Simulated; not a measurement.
# Zr on the Si site in SiO₂: how the atoms around it move

Zr on the Si site in SiO₂, a crystal with space group P3₁21: neutral, in a supercell of 72 atoms. The atoms were relaxed with r²SCAN.

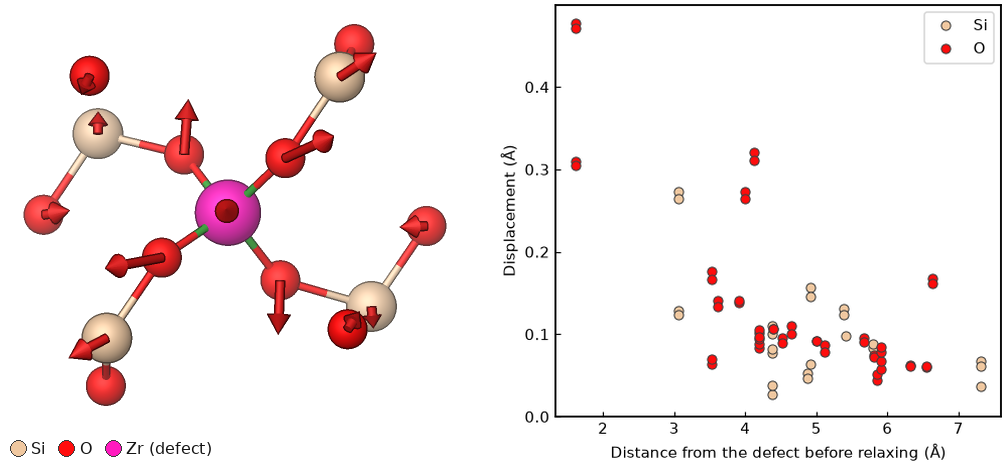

Left: the surroundings of the defect before relaxing, with arrows 3 times as long as the displacements. Right: how far each other atom moves.

The nearest neighbours of the Zr atom are four O. Their distance from it grows from 1.61 to 1.94 Å on average. Zr itself leaves the site's centre by 0.21 Å. The largest displacement of another atom is 0.48 Å; beyond 4.9 Å, half the shortest distance between a defect and its periodic image, no atom moves by more than 0.17 Å.

The run (relaxation of atoms, r2SCAN, ZrSi23O48, 72 atoms, k-mesh 1×1×1, cutoff 500 eV) took 2.6 min on 4 threads of Arm Neoverse V1, shared host.
